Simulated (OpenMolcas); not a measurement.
**CH3Cl (chloromethane) at HF/6-311++G(3df,3pd)**

Aim: the vertical electron affinity of CH3Cl (chloromethane) at HF/6-311++G(3df,3pd), from 2 runs. 

The calculation is run with OpenMolcas 26.06.

**Experimental background.**

NIST CCCBDB quotes, for the gas: dipole moment 1.87 D.

The runs below are set against these values where they give the same quantity.

### Step 1. Starting point

CH3Cl: 5 atoms, total charge 0, spin state singlet. SMILES: `CCl`. Geometry: relaxed at PBE0-D4/def2-TZVP.

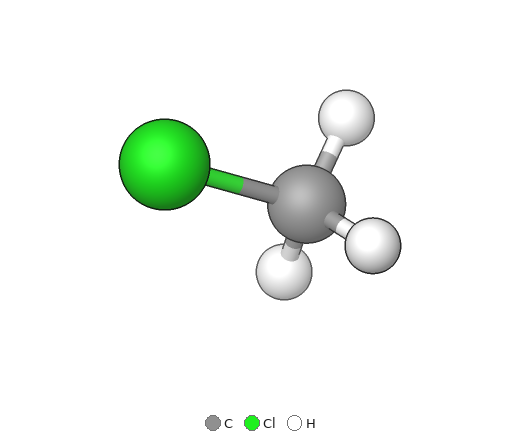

The structure, seen from a chosen angle (carbon grey, chlorine green, hydrogen white).

### Step 2. Energy and forces at HF/6-311++G(3df,3pd)

Contents of geom.xyz:

```xyz
5

C     -0.120900     0.010000     0.051300
Cl     1.469400    -0.290800    -0.672500
H     -0.284800    -0.715400     0.844700
H     -0.880000    -0.097100    -0.720100
H     -0.133800     1.019700     0.455100
```

Contents of job.inp:

```
>>> EXPORT MOLCAS_PRINT=2

&gateway
 baslib=$CurrDir
 coord=geom.xyz
 basis=6-311ppG3df3pd
 group=NoSym

&seward

&scf
 prorbitals=1 1

&alaska
```

The basis set 6-311++G(3df,3pd) is read from a file made from the Basis Set Exchange's data (not shown).

Run with:

```console
$ export MOLCAS_MEM=1860
$ pymolcas job.inp > job.log
```

What it wrote:

```text
--- Start Module: gateway ---
[...]
--- Stop Module: gateway /rc=_RC_ALL_IS_WELL_ ---
[...]
      Basis functions          140
[...]
--- Start Module: scf ---
[...]
       Convergence after  10 Iterations
[...]
::    Total SCF energy                               -499.1408883776
[...]
      Total spin, S                                     0.0000000000
[...]
      Total electronic charge=   26.000000
      Total            charge=   -0.000000
[...]
      Dipole Moment (debye):
      Origin of the operator (angstrom)=    0.9726   -0.1968   -0.4464
                   X= -1.8711E+00               Y=  3.5395E-01               Z=  8.5159E-01           Total=  2.0860E+00
      Quadrupole Moment (debye*angstrom):
[...]
--- Stop Module: scf /rc=_RC_ALL_IS_WELL_ ---
[...]
--- Start Module: alaska ---
[...]
 *              Molecular gradients               *
 **************************************************
  Irreducible representation: a
 ------------------------------------------------------------------------------------------
                              X                       Y                       Z
 ------------------------------------------------------------------------------------------
  C1                9.53094534466015E-03   -1.84977298063194E-03   -4.28127468156569E-03
  CL2              -1.87061314445636E-03    3.60564282280373E-04    8.50166396885399E-04
  H3               -1.47218460132970E-03   -5.19051192229725E-03    5.86519070058911E-03
  H4               -5.81447853111516E-03   -7.21126155756480E-04   -5.49214780820884E-03
  H5               -3.73669067748272E-04    7.40084677638997E-03    3.05806539222853E-03
 ------------------------------------------------------------------------------------------
--- Stop Module: alaska /rc=_RC_ALL_IS_WELL_ ---
[...]
```

It took 30 s on 1 thread of Arm Neoverse V1, shared host; peak memory 1.1 GiB.

### Step 3. The doublet anion at the same level

geom.xyz is that of step 2.

Contents of job.inp:

```
&GATEWAY
 BasLib=$CurrDir
 Coord=geom.xyz
 Basis=6-311ppG3df3pd
 Group=NoSym

&SEWARD

&SCF
 UHF
 Charge=-1
 Spin=2
 PrOrbitals=1 1

&ALASKA
```

The basis set 6-311++G(3df,3pd) is read from a file made from the Basis Set Exchange's data (not shown).

Run with:

```console
$ export MOLCAS_MEM=1860
$ pymolcas job.inp > job.log
```

What it wrote:

```text
--- Start Module: gateway ---
[...]
--- Stop Module: gateway /rc=_RC_ALL_IS_WELL_ ---
[...]
      Basis functions          140
[...]
--- Start Module: scf ---
[...]
       Convergence after  17 Iterations
[...]
::    Total SCF energy                               -499.1040780251
[...]
      Total spin, S                                     0.5001243689
[...]
      Total electronic charge=   27.000000
      Total            charge=   -1.000000
[...]
      Dipole Moment (debye):
      Origin of the operator (angstrom)=    0.9726   -0.1968   -0.4464
                   X=  8.2645E+00               Y= -1.5632E+00               Z= -3.7611E+00           Total=  9.2137E+00
      Center of Charge (angstrom)
[...]
--- Stop Module: scf /rc=_RC_ALL_IS_WELL_ ---
[...]
--- Start Module: alaska ---
[...]
 *              Molecular gradients               *
 **************************************************
  Irreducible representation: a
 ------------------------------------------------------------------------------------------
                              X                       Y                       Z
 ------------------------------------------------------------------------------------------
  C1                1.54459633639306E-02   -2.96886331957502E-03   -6.97348957180033E-03
  CL2              -9.34530260455979E-03    1.77469630975824E-03    4.25208518960130E-03
  H3               -7.38097502226698E-04   -6.42521672417784E-03    6.57234018793895E-03
  H4               -5.94235631918560E-03   -1.06038957629012E-03   -7.05180593473953E-03
  H5                5.79793062082057E-04    8.67977331029257E-03    3.20087012897152E-03
 ------------------------------------------------------------------------------------------
--- Stop Module: alaska /rc=_RC_ALL_IS_WELL_ ---
[...]
```

Run time: 43 s. Hardware: 1 thread of Arm Neoverse V1, shared host; peak memory 1.1 GiB.

### Step 4. Outcome

At HF/6-311++G(3df,3pd):

```
                                         quantity          value
                      singlet CH3Cl: total energy  -499.14089 Eh
                     singlet CH3Cl: dipole moment         2.09 D
                       singlet CH3Cl: HOMO energy      -11.86 eV
                       singlet CH3Cl: LUMO energy        1.04 eV
                     singlet CH3Cl: HOMO–LUMO gap       12.90 eV
          singlet CH3Cl: largest force on an atom     0.546 eV/Å
                      doublet anion: total energy  -499.10408 Eh
doublet anion: HOMO energy (highest over α and β)        0.96 eV
 doublet anion: LUMO energy (lowest over α and β)        4.50 eV
                              doublet anion: ⟨S²⟩          0.750
          doublet anion: largest force on an atom     0.885 eV/Å
vertical electron affinity (to the doublet anion)      -1.002 eV
```

What this shows: The anion lies 1.00 eV (23 kcal/mol) above the neutral: the electron isn't bound at this level, and such a value depends on the basis. Hartree–Fock misses the correlation that binds many anions. The largest force (singlet CH3Cl) is 0.55 eV/Å: the shape isn't a stationary point for this species at this level. At HF/6-311++G(3df,3pd): The measured dipole moment is 1.87 D (NIST CCCBDB); the computed value is 0.22 D (12 %) too high. The HOMO (doublet anion) lies at positive energy, 0.96 eV: the electron is unbound at this level or held by a compact basis; values depend on the basis.
